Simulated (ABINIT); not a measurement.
**FeS2 (Marcasite): G0W0 with ABINIT, start to end**

Wanted: ground state, empty states, screening and self-energy for FeS2 (Marcasite).

Main program and level: ABINIT 10.8.3; PBE and many-body steps on it, plane waves.

The database entry behind the starting cell differs from later determinations by our own check (an axis about 0.6 % short against later determinations), so it need not match the best structure at ambient conditions.

## 1. The starting structure

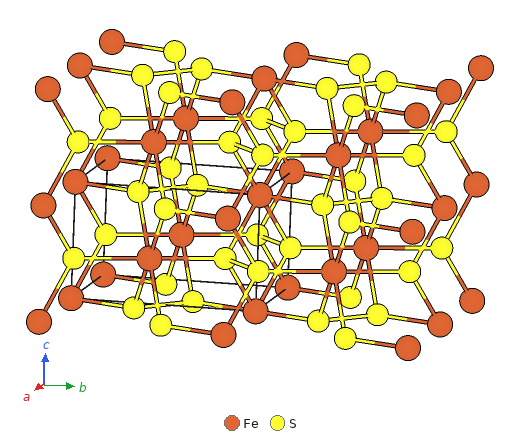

The cell as given, slightly off an axis (iron orange, sulfur yellow). 2×2×2 cells are drawn. Some periodic images of atoms are drawn too.

The cell and positions come from the Crystallography Open Database and are kept as given unless a step says otherwise.

## 2. Ground state

This step: ABINIT 10.8.3; DFT, PBE, plane waves, norm-conserving pseudopotentials.

The ground-state density comes first.

The input, run.abi:

```
acell 3*1.0 Angstrom
rprim 
  4.440000000000 0.000000000000 0.000000000000
  0.000000000000 5.390000000000 0.000000000000
  0.000000000000 0.000000000000 3.370000000000
ntypat 2
znucl 26 16
natom 6
typat 1 1 2 2 2 2
xred 
  0.000000000000 0.000000000000 0.000000000000
  0.500000000000 0.500000000000 0.500000000000
  0.203000000000 0.375000000000 0.000000000000
  0.297000000000 0.875000000000 0.500000000000
  0.797000000000 0.625000000000 0.000000000000
  0.703000000000 0.125000000000 0.500000000000
pp_dirpath "pseudos"
pseudos "Fe.upf, S.upf"
ecut 41
ngkpt 6 4 6
nshiftk 1
shiftk 0 0 0
kptopt 1
chksymbreak 0
nband 35
occopt 1
tolvrs 1e-10
nstep 60
prtwf 0
optforces 0
optstress 0
indata_prefix "in"
outdata_prefix "out"
tmpdata_prefix "tmp"
```

On the command line:

```sh
OMP_NUM_THREADS=1 mpirun -n 8 abinit run.abi > log
```

Numbers of over 12 decimals in the logs are rounded to 6 here.

Log:

```text
.Version 10.8.3 of ABINIT. v10.8.2 released Aug 2026.

 Symmetries : space group Pn n m (# 58); Bravais oP (primitive ortho.)
================================================================================
 Values of the parameters that define the memory need of the present run
     intxc =       0    ionmov =       0      iscf =       7    lmnmax =       6
     lnmax =       6     mgfft =      60  mpssoang =       3    mqgrid =    3001
     natom =       6  nloc_mem =       1    nspden =       1   nspinor =       1
    nsppol =       1      nsym =       8    n1xccc =    2501    ntypat =       2
    occopt =       1   xclevel =       2
-    mband =          35        mffmem =           1         mkmem =           6
       mpw =        6844          nfft =      120000          nkpt =          48
================================================================================
  Rough estimation (10% accuracy) of disk space for files :
================================================================================

--------------------------------------------------------------------------------
------------- Echo of variables that govern the present computation ------------
--------------------------------------------------------------------------------
 -outvars: echo values of preprocessed input variables --------
            acell      1.8897261259E+00  1.8897261259E+00  1.8897261259E+00 Bohr

      chksymbreak           0
             ecut      4.10000000E+01 Hartree
-          fftalg         312

              ixc     -101130
              kpt      0.00000000E+00  0.00000000E+00  0.00000000E+00
                       1.66666667E-01  0.00000000E+00  0.00000000E+00
                       3.33333333E-01  0.00000000E+00  0.00000000E+00
                       5.00000000E-01  0.00000000E+00  0.00000000E+00
                       0.00000000E+00  2.50000000E-01  0.00000000E+00
                       1.66666667E-01  2.50000000E-01  0.00000000E+00
                       3.33333333E-01  2.50000000E-01  0.00000000E+00
                       5.00000000E-01  2.50000000E-01  0.00000000E+00
                       0.00000000E+00  5.00000000E-01  0.00000000E+00
   [... 37 further rows ...]
                       3.33333333E-01  5.00000000E-01  5.00000000E-01
                       5.00000000E-01  5.00000000E-01  5.00000000E-01
         kptrlatt        6    0    0      0    4    0      0    0    6
          kptrlen      3.82102623E+01
P           mkmem           6
            natom           6
            nband          35
            ngfft          50      60      40
             nkpt          48
            nstep          60
             nsym           8
           ntypat           2
              occ      2.000000  2.000000  2.000000  2.000000  2.000000  2.000000
                       2.000000  2.000000  2.000000  2.000000  2.000000  2.000000
                       2.000000  2.000000  2.000000  2.000000  2.000000  2.000000
                       2.000000  2.000000  2.000000  2.000000  2.000000  2.000000
                       2.000000  2.000000  2.000000  2.000000  0.000000  0.000000
                       0.000000  0.000000  0.000000  0.000000  0.000000
        optforces           0
        optstress           0
            prtwf           0
            rprim      4.4400000000E+00  0.0000000000E+00  0.0000000000E+00
[...]
spgroup          58

           tolvrs      1.00000000E-10

             xred      0.0000000000E+00  0.0000000000E+00  0.0000000000E+00
[...]
znucl       26.00000   16.00000

================================================================================

 chkinp: Checking input parameters for consistency.

================================================================================
== DATASET  1 ==================================================================
-   mpi_nproc: 8, omp_nthreads: 1 (-1 if OMP is not activated)

--- !DatasetInfo
iteration_state: {dtset: 1, }
dimensions: {natom: 6, nkpt: 48, mband: 35, nsppol: 1, nspinor: 1, nspden: 1, mpw: 6844, }
cutoff_energies: {ecut:  41.0, pawecutdg:  -1.0, }
electrons: {nelect:   5.60000000E+01, charge:   0.00000000E+00, occopt:   1.00000000E+00, tsmear:   1.00000000E-02, }

 Real(R)+Recip(G) space primitive vectors, cartesian coordinates (Bohr,Bohr^-1):
 R(1)=  8.3903840  0.0000000  0.0000000  G(1)=  0.1191841  0.0000000  0.0000000
 R(2)=  0.0000000 10.1856238  0.0000000  G(2)=  0.0000000  0.0981776  0.0000000
 R(3)=  0.0000000  0.0000000  6.3683770  G(3)=  0.0000000  0.0000000  0.1570259
 Unit cell volume ucvol=  5.4424975E+02 bohr^3
 Angles (23,13,12)=  9.00000000E+01  9.00000000E+01  9.00000000E+01 degrees

 getcut: wavevector=  0.0000  0.0000  0.0000  ngfft=  50  60  40
         ecut(hartree)=     41.000   => boxcut(ratio)=   2.04365

--- Pseudopotential description ------------------------------------------------
- Fe Generated using ONCVPSP code by D. R. Hamann
- 26.00000  16.00000  171031                  znucl, zion, pspdat
12 -101130 2 -1 1426                          pspcod,pspxc,lmax,lloc,mmax
     nproj     2     2     2
  pspatm : epsatm=   15.00261711
         --- l  ekb(1:nproj) -->
[...]
pspatm: atomic psp has been read  and splines computed

- S Generated using ONCVPSP code by D. R. Hamann
- 16.00000   6.00000  171031                  znucl, zion, pspdat
12 -101130 2 -1 1146                          pspcod,pspxc,lmax,lloc,mmax
     nproj     2     2     2
  pspatm : epsatm=    9.01821529
         --- l  ekb(1:nproj) -->
[...]
pspatm: atomic psp has been read  and splines computed

   3.70037334E+03                                ecore*ucvol(ha*bohr**3)
--------------------------------------------------------------------------------

_setup2: Arith. and geom. avg. npw (full set) are    6825.021    6825.012

================================================================================

--- !BeginCycle
iteration_state: {dtset: 1, }
solver: {iscf: 7, nstep: 60, nline: 4, wfoptalg: 0, }
tolerances: {tolvrs: 1.00E-10, }

     iter   Etot(hartree)      deltaE(h)  residm     vres2
 ETOT  1  -293.48428608003    -2.935E+02 1.967E-01 1.346E+03
 ETOT  2  -285.06602034907     8.418E+00 4.930E-02 3.920E+04
 ETOT  3  -293.26461067840    -8.199E+00 2.028E-02 6.731E+03
 ETOT  4  -293.43050532243    -1.659E-01 5.024E-03 6.105E+03
 ETOT  5  -293.94081141213    -5.103E-01 1.952E-03 3.848E+03
 ETOT  6  -294.92158011973    -9.808E-01 4.064E-03 2.449E+01
 ETOT  7  -294.92978984167    -8.210E-03 9.414E-04 4.320E+00
 ETOT  8  -294.92963032270     1.595E-04 1.179E-03 4.487E+00
 ETOT  9  -294.93049060899    -8.603E-04 8.554E-04 3.338E-02
 ETOT 10  -294.93049803444    -7.425E-06 1.052E-03 2.363E-02
 ETOT 11  -294.93050392263    -5.888E-06 6.071E-04 9.450E-04
 ETOT 12  -294.93050429695    -3.743E-07 5.612E-04 8.148E-06
 ETOT 13  -294.93050430031    -3.364E-09 2.729E-04 3.979E-07
 ETOT 14  -294.93050430038    -7.014E-11 2.274E-04 1.888E-07
 ETOT 15  -294.93050430046    -7.907E-11 9.932E-05 1.111E-08
 ETOT 16  -294.93050430046    -5.684E-14 1.174E-04 2.588E-10
 ETOT 17  -294.93050430046     4.206E-12 5.097E-05 9.182E-12

 At SCF step   17       vres2   =  9.18E-12 < tolvrs=  1.00E-10 =>converged.

--- !ResultsGS
iteration_state: {dtset: 1, }
comment   : Summary of ground state results
lattice_vectors:
- [  8.3903840,   0.0000000,   0.0000000, ]
- [  0.0000000,  10.1856238,   0.0000000, ]
- [  0.0000000,   0.0000000,   6.3683770, ]
lattice_lengths: [   8.39038,   10.18562,    6.36838, ]
lattice_angles: [ 90.000,  90.000,  90.000, ] # degrees, (23, 13, 12)
lattice_volume:   5.4424975E+02
convergence: {deltae:  4.206E-12, res2:  9.182E-12, residm:  5.097E-05, diffor:  0.000E+00, }
etotal    :  -2.94930504E+02
entropy   :   0.00000000E+00
fermie    :   3.46445869E-01
cartesian_stress_tensor: null
pressure_GPa: null
xred      :
- [  0.0000E+00,   0.0000E+00,   0.0000E+00, Fe]
- [  5.0000E-01,   5.0000E-01,   5.0000E-01, Fe]
- [  2.0300E-01,   3.7500E-01,   0.0000E+00,  S]
- [  2.9700E-01,   8.7500E-01,   5.0000E-01,  S]
- [  7.9700E-01,   6.2500E-01,   0.0000E+00,  S]
- [  7.0300E-01,   1.2500E-01,   5.0000E-01,  S]
cartesian_forces: null
force_length_stats: {min: null, max: null, mean: null, }

 Integrated electronic density in atomic spheres:
 ------------------------------------------------
 Atom  Sphere_radius  Integrated_density
[...]
================================================================================

 ----iterations are completed or convergence reached----

 Mean square residual over all n,k,spin=   11.022E-08; max=  50.972E-06
 reduced coordinates (array xred) for    6 atoms
[...]
0.203000000000      0.375000000000      0.000000000000
       0.297000000000      0.875000000000      0.500000000000
       0.797000000000      0.625000000000      0.000000000000
       0.703000000000      0.125000000000      0.500000000000
 rms dE/dt=  0.0000E+00; max dE/dt=  0.0000E+00; dE/dt below (all hartree)
    1       0.000000000000      0.000000000000      0.000000000000
    2       0.000000000000      0.000000000000      0.000000000000
    3       0.000000000000      0.000000000000      0.000000000000
    4       0.000000000000      0.000000000000      0.000000000000
    5       0.000000000000      0.000000000000      0.000000000000
    6       0.000000000000      0.000000000000      0.000000000000

 cartesian coordinates (angstrom) at end:
    1      0.000000     0.000000     0.000000
    2      2.220000     2.695000     1.685000
    3      0.901320     2.021250     0.000000
    4      1.318680     4.716250     1.685000
    5      3.538680     3.368750     0.000000
    6      3.121320     0.673750     1.685000
 length scales=  1.889726125908  1.889726125908  1.889726125908 bohr
              =  1.000000000000  1.000000000000  1.000000000000 angstroms
 prteigrs : about to open file out_EIG
 Fermi (or HOMO) energy (hartree) =   0.34645   Average Vxc (hartree)=  -0.44372
 Eigenvalues (hartree) for nkpt=  48  k points:
 kpt#   1, nband= 35, wtk=  0.00694, kpt=  0.0000  0.0000  0.0000 (reduced coord)
  -2.83737   -2.83736   -1.59501   -1.59497   -1.59034   -1.59033   -1.58832   -1.58829
  -0.27209   -0.18360   -0.11624   -0.08935    0.06389    0.11810    0.14144    0.16278
   0.19123    0.19608    0.20810    0.21358    0.22006    0.29362    0.29392    0.30449
   0.31083    0.31753    0.31890    0.32806    0.38899    0.39869    0.44483    0.45950
   0.46966    0.48453    0.54175
 prteigrs : prtvol=0 or 1, do not print more k-points.

--- !EnergyTerms
iteration_state     : {dtset: 1, }
comment             : Components of total free energy in Hartree
kinetic             :  1.30601166799595E+02
hartree             :  9.39314688186918E+01
xc                  : -4.83963493339004E+01
Ewald energy        : -1.82980126875910E+02
psp_core            :  6.79903544572111E+00
local_psp           : -2.87213764186826E+02
non_local_psp       : -7.67193496782543E+00
total_energy        : -2.94930504300455E+02
total_energy_eV     : -8.02546786824164E+03
band_energy         : -2.44693441993911E+01

== END DATASET(S) ==============================================================
================================================================================

 -outvars: echo values of variables after computation  --------
           etotal     -2.9493050430E+02
            nband          35
             nkpt          48
          spgroup          58
 [... the other variables as echoed above ...]

 Calculation completed.
```

Wall time 69 s (8 MPI ranks of Intel Xeon 6975P-C (Granite Rapids), shared host); peak memory 0.9 GiB; 9.2 min of CPU time.

Numbers from this step:

```yaml
total_energy: -8025.4679 eV
gap: 0.8365 eV
k_of_the_valence_top: 0.3333, 0, 0.1667
k_of_the_conduction_bottom: 0, 0.5, 0.5
least_direct_gap: 1.128 eV
```

The gap is indirect, with the least direct gap 0.29 eV higher.

[end of part 1 of 3]

[Paths, hosts, dates, memory and timing lines, banners, echoed tables and standing remarks are left out of the program output.]

[Logs are printed without paths, hosts, clocks, repeated set-up lines and the standing remarks that a program may print on its own settings, such as how far it seeks lower states.]

[Runs of the session that timed out or met a known fault of the program may be left out.]

[Hosts, paths, dates, database ids (printed as entryN), source tags and the programs' standing remarks are cut or masked in the printed files.]

[G0W0 gaps are taken among the corrected bands and points alone; a level outside them can change the order at an edge.]

[Where the unnamed code stands beside ABINIT at settings called matched, ABINIT's density can come from a denser mesh and the files from another edition; pairs whose starting gaps differed by over 0.03 eV were left out, so agreement reads better than it is.]
